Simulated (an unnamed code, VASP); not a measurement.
**MgSe: VASP beside the unnamed code**

One calculation is typed for both programs; each brings its own data sets and cutoff. How far apart do they land? The cell comes out of the VASP series on this material, whose earlier steps may have relaxed, scaled or displaced it; both programs get it as it stands.

Main program and level: unnamed code; plane waves, with VASP 6.6.1 beside it; relaxation of cell and atoms at PBEsol.

## Step 1: The starting structure

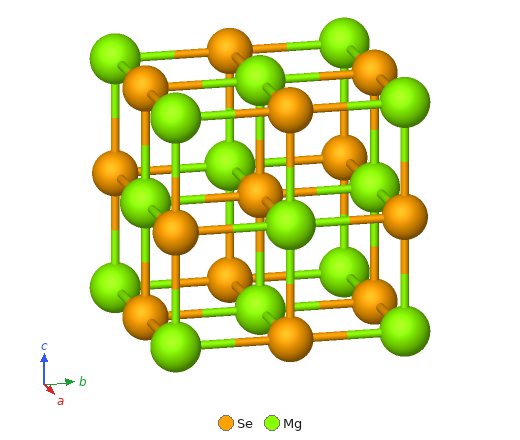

The cell as given, slightly off an axis (selenium orange, magnesium green). This picture shows the conventional cell, with its axes. Some periodic images of atoms are drawn too.

## Step 2: unnamed code: relaxation of cell and atoms, PBEsol

The unnamed code runs on its default PAW (the set named soft_2) files.

The relaxed volume is the usual yardstick between codes: its relative difference is about their pressure difference at one cell divided by the bulk modulus.

The input, input.yaml:

```yaml
crystal:
  lattice:
    - [0.0, 2.7239436445, 2.7239436445]
    - [2.7239436445, 0.0, 2.7239436445]
    - [2.7239436445, 2.7239436445, 0.0]
  atoms:
    - { symbol: Se, position: [0.5, 0.5, 0.5] }
    - { symbol: Mg, position: [0.0, 0.0, 0.0] }
hamiltonian:
  xc: pbesol
  pseudopotentials: { kind: paw }
kpoints:
  mp_grid: { grid: [8, 8, 8] }
scf:
  occupations: { method: gaussian, width: 0.03 }
relax:
  f_tol: 0.01
  max_steps: 60
  cell: { stress_tol: 0.05 }
output:
  forces: true
  stress: true
```

Started as:

```sh
$ dft run input.yaml --threads 4 --pin off --max-ram 9216MiB --backend cpu --events-out ev --progress --plain --runs-dir out
```

Numbers of over 12 decimals in the logs are rounded to 6 here.

The program printed:

```text
Engine: dft, aarch64-unknown-linux-gnu
Pseudopotentials: kind: paw
Pseudopotential: Se, paw, valence charge 16, recommended cutoff 420 eV (normal), Se.paw
Pseudopotential: Mg, paw, valence charge 10, recommended cutoff 420 eV (normal), Mg.paw
Functional definition: PBEsol
  exchange = pbesol_x
  correlation = pbesol_c
Crystal: 2 atoms, lattice volume = 40.423 Å³
Basis set: ecut = 420 eV, 749 PW (Γ), exchange–correlation on 54×54×54 points (8 copies of the dense FFT grid, shifted against one another)
Bands: 17, of which v1, the nominal top of the filled ones, is band 13 counted from 1 (12 counted from 0)
Symmetry: 48 space group operations
Space group: Fm-3m (ITA 225), of the structure as read, at distance tolerance 3.4e-5 Å
k-points: 29 of 512
Non-local potential: Se, projectors of the file, l = 0: 2, l = 1: 2, l = 2: 3, l = 3: 1
Non-local potential: Mg, projectors of the file, l = 0: 3, l = 1: 2, l = 2: 1
PAW form: soft (Blöchl's): semilocal exchange-correlation on the pseudo side does not see the compensation charge
PAW frozen core: Se, regenerated for the run's functional, and the local potential with it (the file was generated under x = pbe(κ = 0.804, μ = 0.219515), c = pbe(β = 0.066725))
PAW frozen core: Mg, regenerated for the run's functional, and the local potential with it (the file was generated under x = pbe(κ = 0.804, μ = 0.219515), c = pbe(β = 0.066725))
PAW one-centre angular grid: Se, 590 points (default); XC on 64 Gauss nodes
PAW one-centre angular grid: Mg, 110 points (default); XC on 64 Gauss nodes
Initial density: superposition of atomic densities (neutral atoms: chi_scale 0, normalization atom), corrected by the library's trained network
Initial wavefunctions: pseudopotential atomic-orbital guess
Functional: x = pbesol(κ = 0.804, μ = 0.123457), c = pbesol(β = 0.046)
SCF iter   1: F=—  HF=-7338.785448 eV  |F-HF|=—  |Δ(HF+E_count)|=         —  Δρ=2.55e-3  dr2=3.20e-3  ethr=1.77e-3  ⟨swp⟩=5.9  Hψ=2373  notcnv=0
preconditioner: auto → none  [insulator: Δε(μ)=1.740 eV  Ē_g=11.225 eV  σ=0.030 eV  W_gap=1.00  n_scr=14 (ndim 8)  ℏωp=16.5 eV  f_vac=0.000  D(μ)=0.00/eV (n_scr^D=0)  ε∞_Penn≈3.2]
SCF iter   2: F=—  HF=-7338.783833 eV  |F-HF|=—  |Δ(HF+E_count)|=   1.61e-3  Δρ=1.04e-3  dr2=3.05e-4  ethr=1.23e-5  ⟨swp⟩=3.0  Hψ=1161  notcnv=0
SCF iter   3: F=—  HF=-7338.783828 eV  |F-HF|=—  |Δ(HF+E_count)|=   5.46e-6  Δρ=3.07e-4  dr2=2.00e-5  ethr=1.17e-6  ⟨swp⟩=2.4  Hψ=754  notcnv=0
SCF iter   4: F=—  HF=-7338.783838 eV  |F-HF|=—  |Δ(HF+E_count)|=   1.04e-5  Δρ=5.94e-5  dr2=7.17e-7  ethr=7.68e-8  ⟨swp⟩=1.0  Hψ=493  notcnv=0
iter 5 did not close the SCF: its close was put off for the readings that it lacked (scf_convergence_deferred on its scf_iter line)
SCF iter   5: F=-7338.783839 eV  HF=-7338.783839 eV  |F-HF|=1.76e-9  |Δ(HF+E_count)|=   2.92e-7  Δρ=2.72e-6  dr2=3.58e-9  ethr=2.76e-9  ⟨swp⟩=1.7  Hψ=632  notcnv=0
SCF iter   6: F=-7338.783839 eV  HF=-7338.783839 eV  |F-HF|=7.24e-10  |Δ(HF+E_count)|=  1.82e-10  Δρ=1.21e-6  dr2=8.04e-10  ethr=1.38e-11  ⟨swp⟩=2.0  Hψ=1629  notcnv=0
SCF 1 converged in 6 iterations: F = -7338.783839 eV  dr2 = 8.04e-10
  greatest PAW one-centre occupation: 1.000 electrons in one spin orbital (limit 2), on the Mg atom at site 1 (counted from 0), in its partial waves of l = 0
relax step   1: F+E_penalty+E_count = -7338.78383866 eV  Δ(F+E_penalty+E_count) = +0.000e0 eV  max|allowed force component| = 9.335e-29 eV/Å  Δτ_max = 0.0000 Å  P = +0.066 GPa  Ω = 40.423 Å³  (6 SCF iters, dr2 threshold 1.00e-7 eV, accepted)
[...]
relax step   2: F+E_penalty+E_count = -7338.78384323 eV  Δ(F+E_penalty+E_count) = -4.578e-6 eV  max|allowed force component| = 3.944e-30 eV/Å  Δτ_max = 0.0000 Å  P = -0.014 GPa  Ω = 40.472 Å³  energy of the carried Pulay correction = -3.384e-6 eV  (3 SCF iters, dr2 threshold 1.07e-8 eV, accepted)
[...]
relax step   3: F+E_penalty+E_count = -7338.78384824 eV  Δ(F+E_penalty+E_count) = -5.009e-6 eV  max|allowed force component| = 6.179e-30 eV/Å  Δτ_max = 0.0000 Å  P = -0.014 GPa  Ω = 40.472 Å³  stress off target by 1.42e-2 GPa  SCF on the basis re-selected at this cell (its energy is not comparable with the rows above)  (4 SCF iters)
basis re-selected at this cell: Δ(F+E_penalty+E_count) = -5.009e-6 eV, ΔP = -0.000 GPa vs the last step (what re-selecting the basis moved, of the pressure what is left beyond the Pulay correction that the steps carried, after the strain that the cell walked since its last selection, with what the two solves' SCF thresholds leave and, on support functions, any second-order correction that the steps lacked; it is no m [...]
SCF converged after 4 iterations
Free energy (F): -7338.783848 eV
Harris-Foulkes:  -7338.783848 eV  (|F-HF|=1.00e-11)
Internal energy: -7338.783848 eV  (E = F + TS)
E sigma→0 (E₀):  -7338.783848 eV
Fermi energy:    8.569400 eV
--- Per-component energies (eV) ---
  E_band       = -701.464749
  E_kinetic    = 196.928190
  E_local      = -3824.813031  (includes V_loc(G=0)·N_el)
  E_nonlocal   = -497.752915
  E_hartree    = 1684.989922
  E_xc         = -133.558940
  E_vxc        = -137.356882  (∫ρ·V_xc dr)
  E_paw        = -2148.762943  (= ΣΔE_a)
  E_vpaw       = 191.550579  (= ΣTr[D̂ρ^β])
  E_aug_tail   = -0.000610  (compensation charges beyond the density's cutoff)
  E_ewald      = -2616.880834
  E_core_change = 1.067313  (= ΣΔE_core)
  E_smearing   = -0.000000  (= −TS)
  E_closure    = -0.000000  (closes the sum)
  Σ components = -7338.783848   (vs F -7338.783848, Δ=0.00e0)
--- Forces (eV/Å), atoms counted from 1 ---
  atom   1  Se     0.00000000    -0.00000000    -0.00000000
  atom   2  Mg    -0.00000000     0.00000000     0.00000000
  max |Σ_I F_I| component: 1.08e-29 eV/Å
--- Stress (GPa, compression-positive) ---
       -0.014233      -0.000000      -0.000000
       -0.000000      -0.014233      -0.000000
       -0.000000      -0.000000      -0.014233
  P = ⅓ Tr σ = -0.0142 GPa (-0.142 kbar)
--- Relaxed structure (2 steps of the walk, 2 accepted, 1 SCFs on fresh bases) ---
  F+E_penalty+E_count = -7338.78384824 eV   max|allowed force component| = 6.179e-30 eV/Å   (the final SCF, on the basis selected at the relaxed cell)
  cell:  # Å, volume = 40.4723 Å³
    - [0, 2.725059, 2.725059]
    - [2.725059, 0, 2.725059]
    - [2.725059, 2.725059, 0]
  atoms:
    - { symbol: Se, position: [0.5, 0.5, 0.5] }
    - { symbol: Mg, position: [0, 0, 0] }
```

Wall time 1.3 s (4 threads of Arm Neoverse V1, shared host); peak memory 0.32 GiB; 3.8 s of CPU time.

## Step 3: VASP: relaxation of cell and atoms, PBEsol

The same cell, functional, mesh and smearing now go to VASP, with its own data sets and cutoff.

Lines of VASP's logs that name or quote its potential files are left out.

The input, INCAR:

```
SYSTEM = MgSe
PREC = Accurate
ENCUT = 450
EDIFF = 1E-06
NELM = 100
ISMEAR = 0
SIGMA = 0.03
LREAL = .FALSE.
ALGO = Normal
GGA = PS
NBANDS = 10
LORBIT = 11
LWAVE = .FALSE.
LCHARG = .FALSE.
KPAR = 4
IBRION = 2
NSW = 50
ISIF = 3
EDIFFG = -0.006
```

The input, POSCAR:

```
MgSe
1.0
    0.0000000000      2.7239436445      2.7239436445
    2.7239436445      0.0000000000      2.7239436445
    2.7239436445      2.7239436445      0.0000000000
Se Mg
1 1
Direct
    0.5000000000      0.5000000000      0.5000000000
    0.0000000000      0.0000000000      0.0000000000
```

The input, KPOINTS:

```
Automatic mesh
0
Gamma
8 8 8
0 0 0
```

The projector-augmented-wave data sets are Se and Mg (PBE family, release 64).

Started as:

```sh
$ mpirun -np 4 vasp_std
```

The program printed:

```text
[banner, memory and clock lines left out]
running    4 mpi-ranks, on    1 nodes
 distrk:  each k-point on    1 cores,    4 groups
 distr:  one band on    1 cores,    1 groups

 POSCAR found type information on POSCAR SeMg
 POSCAR found :  2 types and       2 ions
|                                                                             |
|               ----> ADVICE to this user running VASP <----                  |
|                                                                             |
|     You enforced a specific xc type in the INCAR file but a different       |
|     [... a line on the potential file left out ...]
|     I HOPE YOU KNOW WHAT YOU ARE DOING!                                     |
|                                                                             |

 LDA part: xc-table for (Slater+PW92), standard interpolation
 POSCAR, INCAR and KPOINTS ok, starting setup
 FFT: planning ... GRIDC
 FFT: planning ... GRID_SOFT
 FFT: planning ... GRID
 WAVECAR not read
 entering main loop
       N       E                     dE             d eps       ncg     rms          rms(c)
DAV:   1     0.199173759962E+02    0.19917E+02   -0.31236E+03   604   0.559E+02
DAV:   2    -0.707310927715E+01   -0.26990E+02   -0.25266E+02   718   0.931E+01
DAV:   3    -0.839903593423E+01   -0.13259E+01   -0.13224E+01   740   0.219E+01
DAV:   4    -0.840550408306E+01   -0.64681E-02   -0.64680E-02   682   0.165E+00
DAV:   5    -0.840553325134E+01   -0.29168E-04   -0.29168E-04   706   0.113E-01    0.292E+00
DAV:   6    -0.815366408371E+01    0.25187E+00   -0.44735E-01   612   0.266E+00    0.183E+00
DAV:   7    -0.810809432848E+01    0.45570E-01   -0.19460E-01   634   0.185E+00    0.878E-01
DAV:   8    -0.810579276753E+01    0.23016E-02   -0.82402E-03   638   0.497E-01    0.226E-01
DAV:   9    -0.810570548614E+01    0.87281E-04   -0.26236E-04   658   0.902E-02    0.116E-01
DAV:  10    -0.810570126045E+01    0.42257E-05   -0.12771E-04   650   0.488E-02    0.287E-02
DAV:  11    -0.810569873631E+01    0.25241E-05   -0.96233E-06   632   0.147E-02    0.584E-03
DAV:  12    -0.810569879709E+01   -0.60778E-07   -0.44923E-07   344   0.394E-03
   1 F= -.81056988E+01 E0= -.81056988E+01  d E =-.810570E+01
 curvature:   0.00 expect dE= 0.000E+00 dE for cont linesearch  0.000E+00
 trial: gam= 0.00000 g(F)=  0.140E-59 g(S)=  0.340E-08 ort = 0.000E+00 (trialstep = 0.100E+01)
 search vector abs. value=  0.350E-08
 reached required accuracy - stopping structural energy minimisation
```

Parts of OUTCAR (step 3):

```text
ion  position               nearest neighbor table
   1  0.500  0.500  0.500-   2 2.72   2 2.72   2 2.72   2 2.72   2 2.72   2 2.72
   2  0.000  0.000  0.000-   1 2.72   1 2.72   1 2.72   1 2.72   1 2.72   1 2.72

  LATTYP: Found a face centered cubic cell.
 ALAT       =     5.4478872890

 Subroutine GETGRP returns: Found 48 space group operations
 (whereof 48 operations were pure point group operations)

The static configuration has the point symmetry O_h .

 Found     29 irreducible k-points:

   k-points           NKPTS =     29   k-points in BZ     NKDIM =     29   number of bands    NBANDS=     10

   dimension x,y,z NGX =    28 NGY =   28 NGZ =   28
   dimension x,y,z NGXF=    56 NGYF=   56 NGZF=   56

   ENCUT  =  450.0 eV  33.07 Ry    5.75 a.u.   6.66  6.66  6.66*2*pi/ulx,y,z

   NELECT =       8.0000    total number of electrons

 k-points in reciprocal lattice and weights: Automatic mesh
   0.00000000  0.00000000  0.00000000       0.002
   0.12500000  0.00000000  0.00000000       0.016
   0.25000000  0.00000000  0.00000000       0.016
   0.37500000  0.00000000  0.00000000       0.016
   0.50000000  0.00000000  0.00000000       0.008
   0.12500000  0.12500000  0.00000000       0.012
   0.25000000  0.12500000  0.00000000       0.047
   0.37500000  0.12500000  0.00000000       0.047
   0.50000000  0.12500000  0.00000000       0.047
[...]
-0.37500000  0.50000000  0.12500000       0.023
  -0.25000000  0.50000000  0.25000000       0.012

 average (electrostatic) potential at core
       1 -53.6171       2 -37.6804

 E-fermi :   3.3493

 k-point     1 :       0.0000    0.0000    0.0000
  band No.  band energies     occupation
      1      -9.8226      2.00000
      2       3.1584      2.00000
      3       3.1584      2.00000
      4       3.1584      2.00000
      5       5.6701      0.00000
      6      10.4904      0.00000
      7      10.4904      0.00000
      8      10.4904      0.00000
      9      13.1027      0.00000
    ...

 k-point     2 :       0.1250    0.0000    0.0000
  band No.  band energies     occupation
      1      -9.6886      2.00000
      2       1.9165      2.00000
      3       3.0554      2.00000
      4       3.0554      2.00000
      5       6.6471      0.00000
      6      10.1672      0.00000
      7      10.7209      0.00000
      8      10.7209      0.00000
      9      12.0823      0.00000
    ...

 k-point     3 :       0.2500    0.0000    0.0000
  band No.  band energies     occupation
      1      -9.3291      2.00000
      2       0.1043      2.00000
      3       2.8331      2.00000
      4       2.8331      2.00000
      5       7.1840      0.00000
      6      10.1738      0.00000
      7      10.1738      0.00000
      8      10.8689      0.00000
      9      12.6799      0.00000
    ...

  Total        0.0002168      0.0002168      0.0002168      0.0000000      0.0000000     -0.0000000
  in kB        0.0085937      0.0085937      0.0085937      0.0000000      0.0000000     -0.0000000
  external PRESSURE =       0.0085937 kB  Pullay stress =       0.0000000 kB

  energy-cutoff  :      450.00
  volume of cell :       40.42
      direct lattice vectors                 reciprocal lattice vectors
     0.000000000  2.723943644  2.723943644    -0.183557395  0.183557395  0.183557395
     2.723943644  0.000000000  2.723943644     0.183557395 -0.183557395  0.183557395
     2.723943644  2.723943644  0.000000000     0.183557395  0.183557395 -0.183557395

 POSITION                                       TOTAL-FORCE (eV/Angst)
 -----------------------------------------------------------------------------------
      2.72394      2.72394      2.72394         0.000000     -0.000000      0.000000
      0.00000      0.00000      0.00000        -0.000000      0.000000     -0.000000
 -----------------------------------------------------------------------------------
    total drift:                                0.000000      0.000000      0.000000

  FREE ENERGIE OF THE ION-ELECTRON SYSTEM (eV)
  ---------------------------------------------------
  free  energy   TOTEN  =        -8.1056987971 eV

  energy  without entropy=       -8.1056987971  energy(sigma->0) =       -8.10569880

 reached required accuracy - stopping structural energy minimisation

 total charge
# of ion       s       p       d       tot
------------------------------------------
    1        1.436   2.494   0.012   3.942
    2        0.142   0.123   0.034   0.298
--------------------------------------------------
tot          1.578   2.617   0.046   4.241

[... 3 further parts left out ...]
```

CONTCAR:

```
MgSe
   1.00000000000000
     0.0000000000000000    2.7239436444999998    2.7239436444999998
     2.7239436444999998    0.0000000000000000    2.7239436444999998
     2.7239436444999998    2.7239436444999998    0.0000000000000000
  Se              Mg
     1     1
Direct
     0.5000000000000000    0.5000000000000000    0.5000000000000000
     0.0000000000000000    0.0000000000000000    0.0000000000000000
```

## Step 4: Comparison

Known differences besides the PAW data sets themselves: both relaxations stop at a tolerance, which leaves soft axes loose, and VASP keeps its plane-wave basis; the data sets hold 26 valence electrons in the unnamed code (default PAW (the set named soft_2) files) and 8 in VASP; the cutoff is 420 eV in the unnamed code and 450 eV in VASP; the unnamed code makes its cores anew for this functional, VASP keeps those of its PBE data sets; VASP leaves aspherical gradient terms in its spheres out (LASPH is not set), the unnamed code keeps them; the unnamed code adds a Pulay correction to the stress that steers its cell, VASP none. Total energies have different zeros and are not compared.

Compared:

| quantity | unnamed code | VASP | difference |
| --- | --- | --- | --- |
| volume (Å³) | 40.47 | 40.42 | +0.12 % |
| edge a after relaxation, in the typed setting (Å) | 3.854 | 3.852 | +0.04 % |

The walks stopped with -0.01 GPa left in the unnamed code and 0.00 GPa in VASP; each walk ends within a tolerance, so the volume difference is uncertain by about these residues over the bulk modulus, most in soft cells.

## Step 5: Summary of results

| Quantity | Value |
| --- | --- |
| difference in volume (relaxation of cell and atoms, PBEsol) | 0.12 % |

In words: The difference in volume is 0.12 % (relaxation of cell and atoms, PBEsol), within the 1.2 % picked in this series as the mark of a large difference, as far as the stopping tolerances let one tell. Differences of this kind measure data sets and numerical settings, not the functional's error against experiment.

[Lines on the potential files, build, host, timing and source positions are cut from VASP's logs without a mark.]

[Logs are printed without paths, hosts, clocks, repeated set-up lines and the standing remarks that a program may print on its own settings, such as how far it seeks lower states.]

[Hosts, paths, dates, database ids (printed as entryN), source tags and the programs' standing remarks are cut or masked in the printed files.]
